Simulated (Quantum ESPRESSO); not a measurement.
# Grüneisen parameters and expansion of HfO2 (P2_1/c), part 2 of 8

Wanted: mode Grüneisen parameters of HfO2 and a free-energy fit over volumes.

Quantum ESPRESSO 7.5; DFT PBEsol, scalar-relativistic, plane waves, GBRV ultrasoft pseudopotentials.

So far. Step 2 (A first coarse run): The start is under -3.4 GPa at this level and looks like an insulator or semiconductor on this mesh.

## (3) Relaxation

The vibrations must be taken about the equilibrium of this functional, not about the starting cell, so the structure is relaxed.

Input file relax.in:

```
 &control
    calculation='vc-relax',
    prefix='x',
    outdir='./tmp',
    pseudo_dir='./pseudo',
    tprnfor=.true.,
    tstress=.true.,
    forc_conv_thr=2.0d-05,
    etot_conv_thr=1.0d-07,
    nstep=40,
 /
 &system
    ibrav=0,
    nat=12,
    ntyp=2,
    ecutwfc=45.0,
    ecutrho=270.0,
    occupations='fixed',
    nbnd=50,
 /
 &electrons
    conv_thr=1.0d-11,
    mixing_beta=0.7,
    electron_maxstep=100,
 /
 &ions
 /
 &cell
    press_conv_thr=0.1,
 /
ATOMIC_SPECIES
 Hf    178.4900  Hf.upf
 O      15.9990  O.upf
CELL_PARAMETERS angstrom
     5.118000000    0.000000000    0.000000000
     0.000000000    5.185700000    0.000000000
    -0.858663060    0.000000000    5.213867141
ATOMIC_POSITIONS crystal
 Hf     0.275500000   0.039700000   0.208000000
 Hf     0.724500000   0.539700000   0.292000000
 Hf     0.724500000   0.960300000   0.792000000
 Hf     0.275500000   0.460300000   0.708000000
 O      0.448700000   0.758100000   0.480100000
 O      0.551300000   0.258100000   0.019900000
 O      0.551300000   0.241900000   0.519900000
 O      0.448700000   0.741900000   0.980100000
 O      0.074200000   0.331600000   0.346700000
 O      0.925800000   0.831600000   0.153300000
 O      0.925800000   0.668400000   0.653300000
 O      0.074200000   0.168400000   0.846700000
K_POINTS automatic
 4 4 4 0 0 0
```

Started as:

```bash
> OMP_NUM_THREADS=1 mpirun -n 8 pw.x -nk 8 -in relax.in > relax.out
```

Output:

```text
[banner, memory and clock lines left out]
Program PWSCF v.7.5

     Message from routine setup:
     using ibrav=0 with symmetry is DISCOURAGED, use correct ibrav instead

     G-vector sticks info

     bravais-lattice index     =            0
     lattice parameter (alat)  =       9.6716  a.u.
     unit-cell volume          =     933.8223 (a.u.)^3
     number of atoms/cell      =           12
     number of atomic types    =            2
     number of electrons       =        96.00
     number of Kohn-Sham states=           50
     kinetic-energy cutoff     =      45.0000  Ry
     charge density cutoff     =     270.0000  Ry
     scf convergence threshold =      1.0E-11
     mixing beta               =       0.7000
     number of iterations used =            8  plain     mixing
     energy convergence thresh.=      1.0E-07
     force convergence thresh. =      2.0E-05
     press convergence thresh. =      1.0E-01
     Exchange-correlation= SLA  PW   PSX  PSC
                           (   1   4  10   8   0   0   0)
     nstep                     =           40

     celldm(1)=   9.671618  celldm(2)=   0.000000  celldm(3)=   0.000000
     celldm(4)=   0.000000  celldm(5)=   0.000000  celldm(6)=   0.000000

     crystal axes: (cart. coord. in units of alat)
               a(1) = (   1.000000   0.000000   0.000000 )
               a(2) = (   0.000000   1.013228   0.000000 )
               a(3) = (  -0.167773   0.000000   1.018731 )

     reciprocal axes: (cart. coord. in units 2 pi/alat)
               b(1) = (  1.000000 -0.000000  0.164688 )
               b(2) = (  0.000000  0.986945 -0.000000 )
               b(3) = (  0.000000  0.000000  0.981613 )

     PseudoPot. # 1 for Hf read from file:
     ./pseudo/Hf.upf
     Pseudo is Ultrasoft + core correction, Zval = 12.0
     Using radial grid of  921 points,  8 beta functions with:
                l(1) =   0
                l(2) =   0
                l(3) =   0
                l(4) =   1
                l(5) =   1
                l(6) =   2
                l(7) =   2
                l(8) =   3
     Q(r) pseudized with  6 coefficients,  rinner =    1.200   1.200   1.200
                                                       1.200   1.200   1.200
                                                       1.200

     PseudoPot. # 2 for O  read from file:
     ./pseudo/O.upf
     Pseudo is Ultrasoft + core correction, Zval =  6.0
     Using radial grid of  737 points,  5 beta functions with:
                l(1) =   0
                l(2) =   0
                l(3) =   1
                l(4) =   1
                l(5) =   2
     Q(r) pseudized with  8 coefficients,  rinner =    0.900   0.900   0.900
                                                       0.900   0.900

     atomic species   valence    mass     pseudopotential
     Hf               12.00   178.49000     Hf( 1.00)
     O                 6.00    15.99900     O ( 1.00)

      4 Sym. Ops., with inversion, found ( 2 have fractional translation)

   Cartesian axes

     site n.     atom                  positions (alat units)
         1        Hf     tau(   1) = (   0.2406032   0.0402251   0.2118961  )
         2        Hf     tau(   2) = (   0.6755102   0.5468391   0.2974696  )
         3        Hf     tau(   3) = (   0.5916237   0.9730027   0.8068352  )
         4        Hf     tau(   4) = (   0.1567166   0.4663888   0.7212618  )
         5        O      tau(   5) = (   0.3681521   0.7681280   0.4890929  )
         6        O      tau(   6) = (   0.5479613   0.2615141   0.0202728  )
         7        O      tau(   7) = (   0.4640747   0.2450998   0.5296384  )
         8        O      tau(   8) = (   0.2842655   0.7517137   0.9984586  )
         9        O      tau(   9) = (   0.0160330   0.3359863   0.3531942  )
        10        O      tau(  10) = (   0.9000804   0.8426003   0.1561715  )
        11        O      tau(  11) = (   0.8161938   0.6772415   0.6655372  )
        12        O      tau(  12) = (  -0.0678535   0.1706276   0.8625598  )

     number of k points=    30
                       cart. coord. in units 2pi/alat
        k(    1) = (   0.0000000   0.0000000   0.0000000), wk =   0.0312500
        k(    2) = (   0.0000000   0.0000000   0.2454033), wk =   0.0625000
        k(    3) = (   0.0000000   0.0000000  -0.4908065), wk =   0.0312500
        k(    4) = (   0.0000000   0.2467362   0.0000000), wk =   0.0625000
        k(    5) = (   0.0000000   0.2467362   0.2454033), wk =   0.1250000
        k(    6) = (   0.0000000   0.2467362  -0.4908065), wk =   0.0625000
        k(    7) = (   0.0000000  -0.4934724   0.0000000), wk =   0.0312500
        k(    8) = (   0.0000000  -0.4934724   0.2454033), wk =   0.0625000
        k(    9) = (   0.0000000  -0.4934724  -0.4908065), wk =   0.0312500
        k(   10) = (   0.2500000   0.0000000   0.0411721), wk =   0.0625000
        k(   11) = (   0.2500000   0.0000000   0.2865753), wk =   0.0625000
        k(   12) = (   0.2500000   0.0000000  -0.4496344), wk =   0.0625000
        k(   13) = (   0.2500000   0.0000000  -0.2042312), wk =   0.0625000
        k(   14) = (   0.2500000   0.2467362   0.0411721), wk =   0.1250000
        k(   15) = (   0.2500000   0.2467362   0.2865753), wk =   0.1250000
        k(   16) = (   0.2500000   0.2467362  -0.4496344), wk =   0.1250000
[...]
Dense  grid:    69983 G-vectors     FFT dimensions: (  54,  54,  54)

     Smooth grid:    38075 G-vectors     FFT dimensions: (  45,  48,  48)

     Initial potential from superposition of free atoms

     starting charge      88.0000, renormalised to      96.0000

     negative rho (up, down):  4.687E-01 0.000E+00
     Starting wfcs are   84 randomized atomic wfcs

     per-process dynamical memory:    93.9 Mb

     Self-consistent Calculation

     iteration #  1     ecut=    45.00 Ry     beta= 0.70
     Davidson diagonalization with overlap
     ethr =  1.00E-02,  avg # of iterations =  2.0

     negative rho (up, down):  4.421E-01 0.000E+00

     total energy              =    -892.80759678 Ry
     estimated scf accuracy    <       4.02024646 Ry

     iteration #  2     ecut=    45.00 Ry     beta= 0.70
     Davidson diagonalization with overlap
     ethr =  4.19E-03,  avg # of iterations =  3.0

     negative rho (up, down):  4.518E-01 0.000E+00

     total energy              =    -893.48748593 Ry
     estimated scf accuracy    <       1.85616357 Ry

     iteration #  3     ecut=    45.00 Ry     beta= 0.70
     Davidson diagonalization with overlap
     ethr =  1.93E-03,  avg # of iterations =  2.1

     negative rho (up, down):  4.574E-01 0.000E+00

[...]
Smooth grid:    37435 G-vectors     FFT dimensions: (  45,  48,  48)

     Initial potential from superposition of free atoms

     starting charge      88.0000, renormalised to      96.0000

[...]
Starting wfcs are   84 randomized atomic wfcs

     per-process dynamical memory:    92.8 Mb

     Self-consistent Calculation

[...]
total energy              =    -893.98599378 Ry
[...]
iteration # 15     ecut=    45.00 Ry     beta= 0.70
     Davidson diagonalization with overlap
     ethr =  8.50E-13,  avg # of iterations =  1.5

[...]
total energy              =    -893.98599378 Ry
     estimated scf accuracy    <          4.5E-10 Ry

     iteration # 16     ecut=    45.00 Ry     beta= 0.70
     Davidson diagonalization with overlap
     ethr =  4.70E-13,  avg # of iterations =  2.0

[...]
total energy              =    -893.98599378 Ry
     estimated scf accuracy    <          6.2E-11 Ry

     iteration # 17     ecut=    45.00 Ry     beta= 0.70
     Davidson diagonalization with overlap
     ethr =  1.00E-13,  avg # of iterations =  2.1

     negative rho (up, down):  4.621E-01 0.000E+00

     total energy              =    -893.98599378 Ry
     estimated scf accuracy    <          8.0E-12 Ry

     iteration # 18     ecut=    45.00 Ry     beta= 0.70
     Davidson diagonalization with overlap
     ethr =  1.00E-13,  avg # of iterations =  1.4

     negative rho (up, down):  4.621E-01 0.000E+00

     total energy              =    -893.98599378 Ry
     estimated scf accuracy    <          4.4E-13 Ry

     iteration # 19     ecut=    45.00 Ry     beta= 0.70
     Davidson diagonalization with overlap
     ethr =  1.00E-13,  avg # of iterations =  1.0

     negative rho (up, down):  4.621E-01 0.000E+00

     total energy              =    -893.98599378 Ry
     estimated scf accuracy    <          1.1E-13 Ry

     iteration # 20     ecut=    45.00 Ry     beta= 0.70
     Davidson diagonalization with overlap
     ethr =  1.00E-13,  avg # of iterations =  1.0

     negative rho (up, down):  4.621E-01 0.000E+00

     total energy              =    -893.98599378 Ry
     estimated scf accuracy    <          2.3E-13 Ry

     iteration # 21     ecut=    45.00 Ry     beta= 0.70
     Davidson diagonalization with overlap
     ethr =  1.00E-13,  avg # of iterations =  1.0

     negative rho (up, down):  4.621E-01 0.000E+00

     total energy              =    -893.98599378 Ry
     estimated scf accuracy    <          1.4E-13 Ry

     iteration # 22     ecut=    45.00 Ry     beta= 0.70
     Davidson diagonalization with overlap
     ethr =  1.00E-13,  avg # of iterations =  1.0

     negative rho (up, down):  4.621E-01 0.000E+00

     End of self-consistent calculation

          k = 0.0000 0.0000 0.0000 (  4677 PWs)   bands (ev):

[...]
k = 0.0006 0.0000 0.2471 (  4699 PWs)   bands (ev):

[...]
k =-0.0011 0.0000-0.4942 (  4690 PWs)   bands (ev):

[...]
k = 0.0000 0.2476 0.0000 (  4683 PWs)   bands (ev):

[...]
k = 0.0006 0.2476 0.2471 (  4689 PWs)   bands (ev):

[...]
k =-0.0011 0.2476-0.4942 (  4676 PWs)   bands (ev):

[...]
k = 0.0000-0.4953 0.0000 (  4692 PWs)   bands (ev):

[...]
k = 0.0006-0.4953 0.2471 (  4676 PWs)   bands (ev):

[...]
k =-0.0011-0.4953-0.4942 (  4644 PWs)   bands (ev):

[...]
k = 0.2517 0.0000 0.0420 (  4690 PWs)   bands (ev):

[...]
k = 0.2523 0.0000 0.2891 (  4680 PWs)   bands (ev):

[...]
k = 0.2506 0.0000-0.4521 (  4692 PWs)   bands (ev):

[...]
k = 0.2511 0.0000-0.2050 (  4686 PWs)   bands (ev):

[...]
k = 0.2517 0.2476 0.0420 (  4675 PWs)   bands (ev):

[...]
k = 0.2523 0.2476 0.2891 (  4675 PWs)   bands (ev):

[...]
k = 0.2506 0.2476-0.4521 (  4675 PWs)   bands (ev):

[...]
k = 0.2511 0.2476-0.2050 (  4687 PWs)   bands (ev):

[...]
k = 0.2517-0.4953 0.0420 (  4668 PWs)   bands (ev):

[...]
k = 0.2523-0.4953 0.2891 (  4662 PWs)   bands (ev):

[...]
k = 0.2506-0.4953-0.4521 (  4658 PWs)   bands (ev):

[...]
k = 0.2511-0.4953-0.2050 (  4676 PWs)   bands (ev):

[...]
k =-0.5034 0.0000-0.0841 (  4692 PWs)   bands (ev):

[...]
k =-0.5029 0.0000 0.1630 (  4684 PWs)   bands (ev):

[...]
15.0272  15.7093

          k =-0.5046 0.0000-0.5782 (  4680 PWs)   bands (ev):

[...]
15.2721  15.2721

          k =-0.5034 0.2476-0.0841 (  4700 PWs)   bands (ev):

[...]
15.2298  15.6379

          k =-0.5029 0.2476 0.1630 (  4679 PWs)   bands (ev):

[...]
15.2028  15.7654

          k =-0.5046 0.2476-0.5782 (  4690 PWs)   bands (ev):

[...]
15.3087  15.3087

          k =-0.5034-0.4953-0.0841 (  4692 PWs)   bands (ev):

[...]
15.6448  15.6448

          k =-0.5029-0.4953 0.1630 (  4688 PWs)   bands (ev):

[...]
7.9257   7.9257   8.1961   8.1961   8.3594   8.3594   9.0371   9.0371
     9.3624   9.3624   9.5841   9.5841   9.8104   9.8104  10.1387  10.1387
    15.5609  15.5609

          k =-0.5046-0.4953-0.5782 (  4668 PWs)   bands (ev):

   -49.3109 -49.3109 -49.3044 -49.3044 -18.4520 -18.4520 -18.4123 -18.4123
   -18.0490 -18.0490 -17.9897 -17.9897 -17.9835 -17.9835 -17.9182 -17.9182
    -6.2505  -6.2505  -5.8980  -5.8980  -4.9139  -4.9139  -4.8596  -4.8596
     6.2584   6.2584   6.4931   6.4931   6.8694   6.8694   7.2336   7.2336
     7.9296   7.9296   8.0477   8.0477   8.5302   8.5302   8.5436   8.5436
     9.2914   9.2914   9.6739   9.6739   9.8005   9.8005  10.1659  10.1659
    15.4646  15.4646

     highest occupied, lowest unoccupied level (ev):    10.9143   14.9072

!    total energy              =    -893.98599378 Ry
     estimated scf accuracy    <          8.0E-14 Ry

     The total energy is the sum of the following terms:
     one-electron contribution =    -134.18627764 Ry
     hartree contribution      =     122.89647921 Ry
     xc contribution           =    -359.66401471 Ry
     ewald contribution        =    -523.03218063 Ry

     convergence has been achieved in  22 iterations

     negative rho (up, down):  4.621E-01 0.000E+00

     Forces acting on atoms (cartesian axes, Ry/au):

[...]
atom    5 type  2   force =     0.00001584    0.00000917   -0.00000515
     atom    6 type  2   force =    -0.00001584    0.00000917    0.00000515
     atom    7 type  2   force =    -0.00001584   -0.00000917    0.00000515
     atom    8 type  2   force =     0.00001584   -0.00000917   -0.00000515
     atom    9 type  2   force =     0.00000318    0.00000544    0.00000542
     atom   10 type  2   force =    -0.00000318    0.00000544   -0.00000542
     atom   11 type  2   force =    -0.00000318   -0.00000544   -0.00000542
     atom   12 type  2   force =     0.00000318   -0.00000544    0.00000542

     Total force =     0.000059     Total SCF correction =     0.000000

     Computing stress (Cartesian axis) and pressure

     negative rho (up, down):  4.621E-01 0.000E+00
          total   stress  (Ry/bohr**3)                   (kbar)     P=        0.12
   0.00000104   0.00000000  -0.00000014            0.15        0.00       -0.02
   0.00000000   0.00000065   0.00000000            0.00        0.10        0.00
  -0.00000014   0.00000000   0.00000072           -0.02        0.00        0.11

     XML data file, charge density, pseudopotentials, collected wavefunctions
```

Run time: 13 min. Hardware: 8 MPI ranks of Arm Neoverse V1, shared host; 1.7 h of CPU time.

Step by step (22 of 26):

| step | energy less that of the first step (eV) | largest force (eV/Å) | volume (Å³) |
| --- | --- | --- | --- |
| 1 | 0.0000 | 0.4388 | 138.38 |
| 2 | -0.0362 | 0.2790 | 136.02 |
| 3 | -0.0443 | 0.1327 | 136.17 |
| 5 | -0.0505 | 0.0549 | 136.34 |
| 6 | -0.0515 | 0.0291 | 136.33 |
| 7 | -0.0517 | 0.0169 | 136.30 |
| 8 | -0.0518 | 0.0171 | 136.29 |
| 9 | -0.0519 | 0.0185 | 136.29 |
| 11 | -0.0520 | 0.0167 | 136.28 |
| 12 | -0.0521 | 0.0146 | 136.28 |
| 13 | -0.0522 | 0.0195 | 136.26 |
| 14 | -0.0524 | 0.0237 | 136.23 |
| 15 | -0.0526 | 0.0233 | 136.19 |
| 16 | -0.0527 | 0.0184 | 136.13 |
| 18 | -0.0530 | 0.0131 | 136.06 |
| 19 | -0.0530 | 0.0100 | 136.06 |
| 20 | -0.0531 | 0.0070 | 136.06 |
| 21 | -0.0531 | 0.0028 | 136.06 |
| 22 | -0.0531 | 0.0016 | 136.06 |
| 24 | -0.0531 | 0.0007 | 136.06 |
| 25 | -0.0531 | 0.0004 | 136.06 |
| 26 | -0.0482 | 0.0005 | 136.06 |

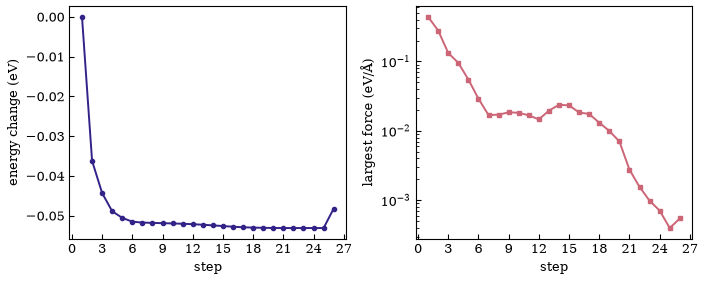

Energy and largest force along the relaxation.

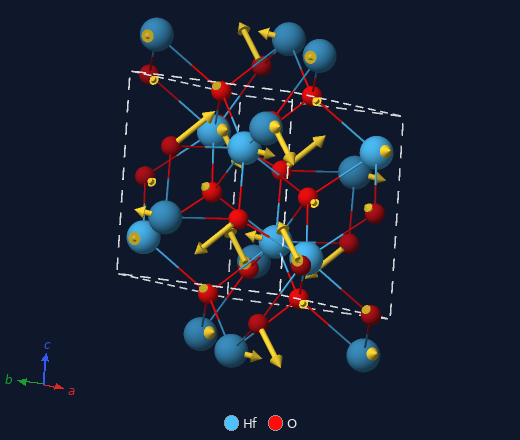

Displacements in the relaxation, exaggerated, measured against the changing cell; the longest in the cell stands for 0.05 Å. Some periodic images of atoms are drawn too.

| cell as run | before | after | change |
| --- | --- | --- | --- |
| a (Å) | 5.118 | 5.085 | -0.6 % |
| b (Å) | 5.186 | 5.167 | -0.4 % |
| c (Å) | 5.284 | 5.252 | -0.6 % |
| β (°) | 99.35 | 99.61 | +0.3 % |
| volume (Å³/atom) | 11.53 | 11.34 | -1.7 % |

The atoms that moved most (Å, as changes of fractional coordinates times the final cell):

| atom | dx | dy | dz | length |
| --- | --- | --- | --- | --- |
| O12 | -0.007 | -0.034 | -0.035 | 0.049 |
| O11 | 0.007 | -0.034 | 0.035 | 0.049 |
| O9 | -0.007 | 0.034 | -0.035 | 0.049 |
| O10 | 0.007 | 0.034 | 0.035 | 0.049 |
| Hf3 | -0.009 | -0.015 | 0.002 | 0.018 |
| Hf2 | -0.009 | 0.015 | 0.002 | 0.018 |
| Hf4 | 0.009 | -0.015 | -0.002 | 0.018 |
| Hf1 | 0.009 | 0.015 | -0.002 | 0.018 |

Final coordinates:

```cif
data_structure
_symmetry_space_group_name_H-M 'P 1'
_symmetry_Int_Tables_number 1
_cell_length_a 5.0852
_cell_length_b 5.1669
_cell_length_c 5.2523
_cell_angle_alpha 90.000
_cell_angle_beta 99.614
_cell_angle_gamma 90.000
_cell_volume 136.06
loop_
_atom_site_label
_atom_site_type_symbol
_atom_site_fract_x
_atom_site_fract_y
_atom_site_fract_z
_atom_site_occupancy
Hf1 Hf 0.27724 0.04268 0.20768 1
Hf2 Hf 0.72276 0.54268 0.29232 1
Hf3 Hf 0.72276 0.95732 0.79232 1
Hf4 Hf 0.27724 0.45732 0.70768 1
O5 O 0.44698 0.75829 0.48077 1
O6 O 0.55302 0.25829 0.01923 1
O7 O 0.55302 0.24171 0.51923 1
O8 O 0.44698 0.74171 0.98077 1
O9 O 0.07175 0.33827 0.33999 1
O10 O 0.92825 0.83827 0.16001 1
O11 O 0.92825 0.66173 0.66001 1
O12 O 0.07175 0.16173 0.83999 1
```

This step gave:

| Property | Result |
| --- | --- |
| volume per atom | 11.34 Å³ |
| pressure | 0.01200 GPa |
| gap on the k-mesh | 3.993 eV |

After the last step pw.x solved the final cell once more on a basis chosen for it, which moves the energy without moving the atoms.

(Part 2 of 8 ends here.)

[Logs are printed without paths, hosts, clocks, repeated set-up lines and the standing remarks that a program may print on its own settings, such as how far it seeks lower states.]

[Hosts, paths, dates, database ids (printed as entryN), source tags and the programs' standing remarks are cut or masked in the printed files.]

[A step with changed settings may run another functional than the one named; its input shows which.]

[Pressures of single members of a volume series are the stress at the run's cutoff; with an incomplete basis they can lie off −dE/dV of the same runs, and they are not shown converged.]
